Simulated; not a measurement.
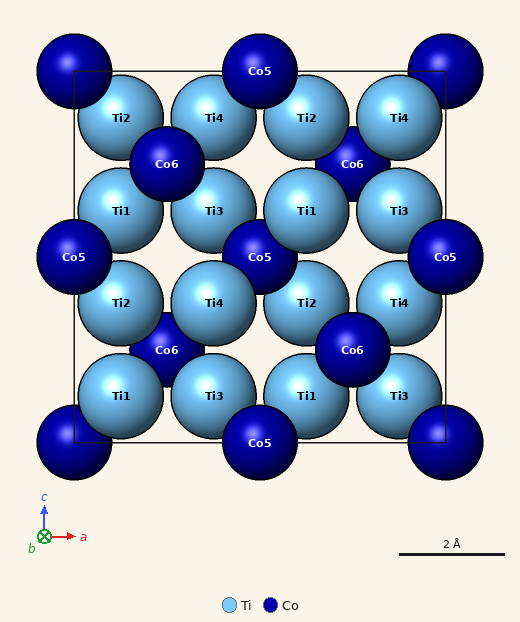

**Figure 1.** The structure as given in the input (spheres-only view of the cell 4 times as large as that of the calculation, set on its symmetry axes, along the b axis; atoms are numbered from 1 in the order of the input).

Single-point calculation, with input and output: Ti₂Co

System: Ti₂Co (Fd-3m, 6 atoms in the cell).
Method: DFT, PBE, plane waves, PAW, spin-polarised.

The structure was made by a generator, so it may or may not be a known phase. Figures and captions count atoms from 1; the log counts them from 0 in places.

**Log**
```
Engine: dft, x86_64-unknown-linux-gnu
Pseudopotentials: kind: paw
Pseudopotential: Ti, paw, valence charge 12, recommended cutoff 420 eV (normal), Ti.paw
Pseudopotential: Co, paw, valence charge 17, recommended cutoff 420 eV (normal), Co.paw
Functional definition: PBE
  parameter kappa = 0.804
  parameter beta = 0.06672455060314922
  exchange = pbe_x(kappa = kappa, mu = beta*pi^2/3)
  correlation = pbe_c(beta = beta)
Crystal: 6 atoms, lattice volume = 89.947 Å³
Basis set: ecut = 420 eV, 1807 PW (Γ), exchange–correlation on 72×72×72 points (8 copies of the dense FFT grid, shifted against one another)
Bands: 51, of which v1, the nominal top of the filled ones, is band 41 counted from 1 (40 counted from 0)
Symmetry: 48 space group operations
Space group: Fd-3m (ITA 227), of the structure as read, at distance tolerance 4.5e-5 Å
Magnetic group: BNS 227.128 (UNI 1630), of the structure as read, at distance tolerance 4.5e-5 Å
k-points: 29 of 512
Non-local potential: Ti, projectors of the file, l = 0: 3, l = 1: 2, l = 2: 3, l = 3: 1
Non-local potential: Co, projectors of the file, l = 0: 3, l = 1: 2, l = 2: 3, l = 3: 1
PAW form: soft (Blöchl's): semilocal exchange-correlation on the pseudo side does not see the compensation charge
PAW one-centre angular grid: Ti, 590 points (default); XC on 64 Gauss nodes
PAW one-centre angular grid: Co, 590 points (default); XC on 64 Gauss nodes
Initial density: superposition of atomic densities (chi_scale 0.1, normalization cell)
Starting moments: Σ|m| = 2.88 μB on 2 of 6 sites
Initial wavefunctions: pseudopotential atomic-orbital guess
Functional: x = pbe(κ = 0.804, μ = 0.2195149727645171), c = pbe(β = 0.06672455060314922)
SCF iter   1: F=—  HF=-20250.225862 eV  |F-HF|=—  |Δ(HF+E_count)|=         —  Δρ=9.83e-2 (↑2.58e-2 ↓9.83e-2)  dr2=1.31e1  dr2_m=1.56e0  M=3.210 μB ∫|m|=4.467 μB  β_m=0.30  ethr=3.10e-3  ⟨swp⟩=4.6  Hψ=9433  notcnv=0
Mixer restart at iter 1: flushing history
preconditioner: auto → Kerker (q_TF=auto, 2.687 Å⁻¹)  [metal: Δε(μ)=0.033 eV  Ē_g=3.324 eV  σ=0.100 eV  W_gap=0.18  n_scr=26 (ndim 8)  ℏωp=22.8 eV  f_vac=0.000  D(μ)=4.80/eV (n_scr^D=58)]
spin=Collinear: Kerker preconditioning applied to the charge; magnetization (m = ρ↑ − ρ↓) channel mixes plain (no charge-response kernel on spin).
SCF iter   2: F=—  HF=-20247.841313 eV  |F-HF|=—  |Δ(HF+E_count)|=    2.38e0  Δρ=3.44e-2 (↑3.44e-2 ↓2.95e-2)  dr2=1.89e0  dr2_m=5.76e-1  M=2.988 μB ∫|m|=4.262 μB  β_m=0.35  ethr=3.10e-3  ⟨swp⟩=2.7  Hψ=4849  notcnv=0  defer=145
SCF iter   3: F=—  HF=-20247.794087 eV  |F-HF|=—  |Δ(HF+E_count)|=   4.72e-2  Δρ=1.63e-2 (↑1.63e-2 ↓1.16e-2)  dr2=6.46e-1  dr2_m=5.19e-2  M=2.745 μB ∫|m|=4.081 μB  β_m=0.47  ethr=2.30e-3  ⟨swp⟩=2.2  Hψ=4005  notcnv=0  defer=159
SCF iter   4: F=—  HF=-20248.071139 eV  |F-HF|=—  |Δ(HF+E_count)|=   2.77e-1  Δρ=2.41e-2 (↑6.07e-3 ↓2.41e-2)  dr2=4.18e-1  dr2_m=1.43e-1  M=2.291 μB ∫|m|=3.693 μB  β_m=0.19  ethr=7.88e-4  ⟨swp⟩=2.3  Hψ=4371  notcnv=0  defer=158
SCF iter   5: F=—  HF=-20248.229949 eV  |F-HF|=—  |Δ(HF+E_count)|=   1.59e-1  Δρ=6.65e-3 (↑6.65e-3 ↓6.29e-3)  dr2=8.81e-2  dr2_m=1.67e-2  M=2.365 μB ∫|m|=3.734 μB  β_m=0.50  ethr=5.10e-4  ⟨swp⟩=2.1  Hψ=4207  notcnv=0  defer=158
SCF iter   6: F=—  HF=-20248.359153 eV  |F-HF|=—  |Δ(HF+E_count)|=   1.29e-1  Δρ=4.49e-3 (↑2.38e-3 ↓4.49e-3)  dr2=1.35e-2  dr2_m=7.91e-3  M=2.097 μB ∫|m|=3.410 μB  β_m=0.60  ethr=1.07e-4  ⟨swp⟩=2.0  Hψ=4638  notcnv=0  defer=164
SCF iter   7: F=—  HF=-20248.368128 eV  |F-HF|=—  |Δ(HF+E_count)|=   8.98e-3  Δρ=1.37e-3 (↑1.37e-3 ↓8.26e-4)  dr2=2.40e-3  dr2_m=2.28e-4  M=2.067 μB ∫|m|=3.326 μB  β_m=0.80  ethr=1.64e-5  ⟨swp⟩=2.1  Hψ=4417  notcnv=0  defer=162
SCF iter   8: F=—  HF=-20248.368558 eV  |F-HF|=—  |Δ(HF+E_count)|=   4.30e-4  Δρ=4.89e-4 (↑4.44e-4 ↓4.89e-4)  dr2=2.42e-4  dr2_m=1.04e-4  M=2.098 μB ∫|m|=3.313 μB  β_m=0.86  ethr=2.92e-6  ⟨swp⟩=1.6  Hψ=3296  notcnv=0  defer=162
SCF iter   9: F=—  HF=-20248.368710 eV  |F-HF|=—  |Δ(HF+E_count)|=   1.52e-4  Δρ=4.04e-4 (↑4.04e-4 ↓2.75e-4)  dr2=1.95e-5  dr2_m=9.15e-5  M=2.124 μB ∫|m|=3.302 μB  β_m=0.93  ethr=2.95e-7  ⟨swp⟩=2.4  Hψ=5451  notcnv=0  defer=162
SCF iter  10: F=—  HF=-20248.368827 eV  |F-HF|=—  |Δ(HF+E_count)|=   1.17e-4  Δρ=3.72e-4 (↑2.00e-4 ↓3.72e-4)  dr2=4.87e-5  dr2_m=6.60e-5  M=2.150 μB ∫|m|=3.296 μB  β_m=0.97  ethr=2.38e-8  ⟨swp⟩=2.0  Hψ=5411  notcnv=0  defer=162
SCF iter  11: F=—  HF=-20248.368987 eV  |F-HF|=—  |Δ(HF+E_count)|=   1.60e-4  Δρ=2.49e-4 (↑1.43e-4 ↓2.49e-4)  dr2=2.37e-5  dr2_m=3.11e-5  M=2.210 μB ∫|m|=3.291 μB  β_m=0.98  ethr=2.38e-8  ⟨swp⟩=2.6  Hψ=5216  notcnv=0  defer=162
SCF iter  12: F=—  HF=-20248.369024 eV  |F-HF|=—  |Δ(HF+E_count)|=   3.65e-5  Δρ=2.43e-4 (↑4.31e-5 ↓2.43e-4)  dr2=4.45e-5  dr2_m=1.59e-5  M=2.249 μB ∫|m|=3.291 μB  β_m=0.90  ethr=2.38e-8  ⟨swp⟩=2.0  Hψ=4953  notcnv=0  defer=162
SCF iter  13: F=—  HF=-20248.369024 eV  |F-HF|=—  |Δ(HF+E_count)|=   2.80e-7  Δρ=9.43e-5 (↑1.08e-5 ↓9.43e-5)  dr2=8.41e-6  dr2_m=1.92e-6  M=2.257 μB ∫|m|=3.292 μB  β_m=0.78  ethr=2.38e-8  ⟨swp⟩=2.0  Hψ=3992  notcnv=0  defer=162
SCF iter  14: F=—  HF=-20248.369024 eV  |F-HF|=—  |Δ(HF+E_count)|=   8.15e-7  Δρ=3.26e-5 (↑3.80e-6 ↓3.26e-5)  dr2=1.14e-6  dr2_m=1.98e-7  M=2.256 μB ∫|m|=3.292 μB  β_m=0.39  ethr=1.03e-8  ⟨swp⟩=1.9  Hψ=3536  notcnv=0  defer=162
SCF iter  15: F=—  HF=-20248.369025 eV  |F-HF|=—  |Δ(HF+E_count)|=   8.57e-8  Δρ=6.24e-6 (↑1.32e-6 ↓6.24e-6)  dr2=5.21e-8  dr2_m=6.20e-9  M=2.256 μB ∫|m|=3.292 μB  β_m=0.52  ethr=1.39e-9  ⟨swp⟩=2.0  Hψ=3666  notcnv=0  defer=162
SCF iter  16: F=—  HF=-20248.369025 eV  |F-HF|=—  |Δ(HF+E_count)|=   4.85e-9  Δρ=1.04e-5 (↑2.80e-6 ↓1.04e-5)  dr2=1.63e-7  dr2_m=1.32e-8  M=2.256 μB ∫|m|=3.292 μB  β_m=0.76  ethr=6.35e-11  ⟨swp⟩=2.0  Hψ=3887  notcnv=0  defer=162
SCF iter  17: F=-20248.369025 eV  HF=-20248.369025 eV  |F-HF|=3.72e-8  |Δ(HF+E_count)|=   2.92e-9  Δρ=5.33e-6 (↑1.17e-6 ↓5.33e-6)  dr2=4.09e-8  dr2_m=4.01e-9  M=2.256 μB ∫|m|=3.292 μB  ethr=6.35e-11  ⟨swp⟩=7.1  Hψ=8069  notcnv=0
SCF 1 converged in 17 iterations: F = -20248.369025 eV  dr2 = 4.09e-8
  greatest PAW one-centre occupation: 1.001 electrons in one spin orbital (limit 2), on the Co atom at site 5 (counted from 0), in its partial waves of l = 1
```

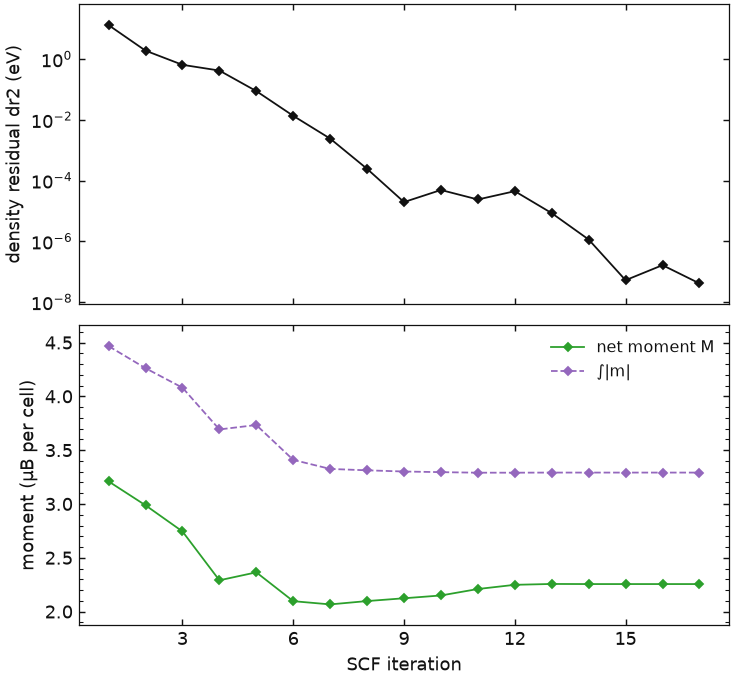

**Figure 2.** Convergence of the self-consistent field: density residual dr2 and magnetic moment against the SCF iteration. The residual falls unevenly and jumps up by a factor of two or more 2 times on the way down. The net moment goes from 3.2 to 2.3 μB per cell.

```
SCF converged after 17 iterations
Magnetization: 2.2557 μB (42.1279 up, 39.8721 down)
Absolute magnetization: 3.3451 μB (∫|ρ↑−ρ↓|, with the PAW one-centre terms)
Spin contamination: 0.3900 ħ² per cell (⟨S²⟩ above its minimum at these occupations)
Per-site moments (μB) at R_I (Å): [(2.518248547413668e-5, 1.0372779828128933), (2.5182485474175228e-5, 1.0372779828128933), (2.5182485473445258e-5, 1.0372779828128933), (2.5182485473950296e-5, 1.0372779828128933), (1.2842977910437368, 1.2163162494758628), (1.2842977910437368, 1.2163162494758626)]
Free energy (F): -20248.369025 eV
Harris-Foulkes:  -20248.369025 eV  (|F-HF|=3.72e-8)
Internal energy: -20248.313555 eV  (E = F + TS)
E sigma→0 (E₀):  -20248.341290 eV
Entropy (-TS):   -0.055470 eV (-9.245 meV/atom)
Fermi energy:    14.333886 eV
--- Per-component energies (eV) ---
  E_band       = -1180.875852
  E_kinetic    = 2004.627135
  E_local      = -9767.818583  (includes V_loc(G=0)·N_el)
  E_nonlocal   = 946.061104
  E_hartree    = 4100.003616
  E_xc         = -707.861484
  E_vxc        = -898.103974  (∫ρ·V_xc dr)
  E_paw        = -7223.958099  (= ΣΔE_a)
  E_vpaw       = -1665.635604  (= ΣTr[D̂ρ^β])
  E_aug_tail   = 0.000637  (compensation charges beyond the density's cutoff)
  E_ewald      = -9599.367881
  E_smearing   = -0.055470  (= −TS)
  E_closure    = -0.000000  (closes the sum)
  Σ components = -20248.369025   (vs F -20248.369025, Δ=0.00e0)
--- Forces (eV/Å), atoms counted from 1 ---
  atom   1  Ti     0.00000000    -0.00000000    -0.00000000
  atom   2  Ti     0.00000000    -0.00000000    -0.00000000
  atom   3  Ti     0.00000000    -0.00000000    -0.00000000
  atom   4  Ti     0.00000000    -0.00000000     0.00000000
  atom   5  Co    -0.00000000     0.00000000     0.00000000
  atom   6  Co     0.00000000     0.00000000     0.00000000
  max |Σ_I F_I| component: 1.73e-18 eV/Å
--- Stress (GPa, compression-positive) ---
        0.111696      -0.000000      -0.000000
       -0.000000       0.111696       0.000000
        0.000000      -0.000000       0.111696
  P = ⅓ Tr σ = 0.1117 GPa (1.117 kbar)
--- Band table (eV; the first three rows and the last of 58) ---
  k-point 0 ↑: bands = ["-81.0857", "-81.0842", "-44.3352", "-44.3352", "-44.3352", "-44.3276", "-44.3276", "-44.3276", "-42.0301", "-41.6201", "-41.6201", "-41.6201", "-19.4766", "-18.5722", "-18.5722", "-18.5722", "-18.2914", "-18.2914", "-17.6084", "-17.6084", "-17.6084", "-17.4004", "-17.4004", "-17.4004", "8.0792", "10.5913", "11.7430", "11.7430", "11.7430", "12.3601", "12.3601", "12.4614", "12.4614", "12.4614", "12.5717", "12.5717", "12.5717", "12.9196", "12.9196", "13.8965", "13.8965", "13.8965", "14.1636", "14.1636", "17.4664", "17.7077", "17.7077", "17.7077", "17.8856", "17.8856", "17.8856"]
  k-point 1 ↑: bands = ["-81.0857", "-81.0842", "-44.3352", "-44.3352", "-44.3351", "-44.3277", "-44.3275", "-44.3275", "-42.0188", "-41.6322", "-41.6202", "-41.6202", "-19.4305", "-18.5605", "-18.5512", "-18.5512", "-18.2811", "-18.2811", "-17.6345", "-17.6345", "-17.6083", "-17.4686", "-17.4091", "-17.4091", "8.2430", "10.7102", "11.7587", "11.7587", "11.7765", "12.1186", "12.3711", "12.3711", "12.4054", "12.4054", "12.7392", "12.7392", "12.7763", "12.9332", "12.9332", "13.8384", "13.9400", "13.9400", "14.2047", "14.2047", "17.0278", "17.2014", "17.2014", "17.3437", "17.6739", "17.6739", "17.6886"]
  k-point 2 ↑: bands = ["-81.0855", "-81.0844", "-44.3354", "-44.3354", "-44.3349", "-44.3280", "-44.3273", "-44.3273", "-41.9883", "-41.6647", "-41.6203", "-41.6203", "-19.3115", "-18.5156", "-18.5023", "-18.5023", "-18.2408", "-18.2408", "-17.7167", "-17.7167", "-17.6576", "-17.6082", "-17.4245", "-17.4245", "8.7158", "10.9666", "11.6359", "11.8051", "11.8051", "11.9568", "12.3372", "12.3372", "12.4188", "12.4188", "12.8258", "12.9054", "12.9054", "13.1402", "13.1402", "13.6992", "13.9823", "13.9823", "14.4361", "14.4361", "16.0472", "16.4431", "16.4431", "16.6142", "17.4573", "17.4573", "17.6433"]
  k-point 28 ↓: bands = ["-79.5785", "-79.5785", "-42.8639", "-42.8639", "-42.8581", "-42.8581", "-42.8526", "-42.8526", "-41.8251", "-41.8251", "-41.6189", "-41.6189", "-18.6653", "-18.6653", "-18.3470", "-18.3470", "-18.0812", "-18.0812", "-18.0674", "-18.0674", "-17.7859", "-17.7859", "-17.5225", "-17.5225", "10.9983", "10.9983", "11.7549", "11.7549", "12.9235", "12.9235", "13.0311", "13.0311", "13.4303", "13.4303", "13.5533", "13.5533", "13.7293", "13.7293", "14.1531", "14.1531", "14.3538", "14.3538", "15.1760", "15.1760", "15.4338", "15.4338", "15.9289", "15.9289", "16.5557", "16.5557", "16.8383"]
```

This output came from the following input.

**The input**
```yaml
crystal:
  lattice:
    - [0.0, 3.5562002212, 3.5562002212]
    - [3.5562002212, 0.0, 3.5562002212]
    - [3.5562002212, 3.5562002212, 0.0]
  atoms:
    - { symbol: Ti, position: [0.125, 0.125, 0.125] }
    - { symbol: Ti, position: [0.625, 0.125, 0.125] }
    - { symbol: Ti, position: [0.125, 0.125, 0.625] }
    - { symbol: Ti, position: [0.125, 0.625, 0.125] }
    - { symbol: Co, position: [0.5, 0.5, 0.5], spin: 1.44 }
    - { symbol: Co, position: [0.75, 0.75, 0.75], spin: 1.44 }
basis:
  ecutwfc: 420
kpoints:
  mp_grid: { grid: [8, 8, 8] }
hamiltonian:
  xc: pbe
scf:
  occupations: { method: gaussian, width: 0.1 }
output:
  forces: true
  eigenvalues: true
  stress: true
magnetization:
  spin_polarized: true
```

Run as:
```bash
dft run input.yaml --threads 1 --pin off --max-ram 2560MiB --backend cpu --events-out ev --progress --plain --runs-dir out
```

**Key numbers**

| quantity | value |
| --- | --- |
| outcome | converged |
| space group (tolerance 0.01 Å) | Fd-3m (227) |
| electrons treated | 82 |
| free energy | −20248.3690 eV |
| Fermi energy | 14.334 eV |
| gap on the k-point mesh | none (metallic) |
| net moment of the cell | 2.26 μB |
| integrated absolute moment | 3.35 μB |
| pressure | 0.11 GPa |
| largest force (length of the vector) | under 0.001 eV/Å |
| hardware | 1 thread of Intel Xeon @ 2.90GHz (Ice Lake), 192 GiB of memory available, shared host |
| wall time | 32 s |
| peak memory | 0.59 GiB |

**Remarks**

Settings chosen away from the usual ones: kpoints.mp_grid.grid set to [8, 8, 8] (from [10, 10, 10]). These settings are looser than, or depart from, a standard set-up, so the numbers are not reference values for this system.
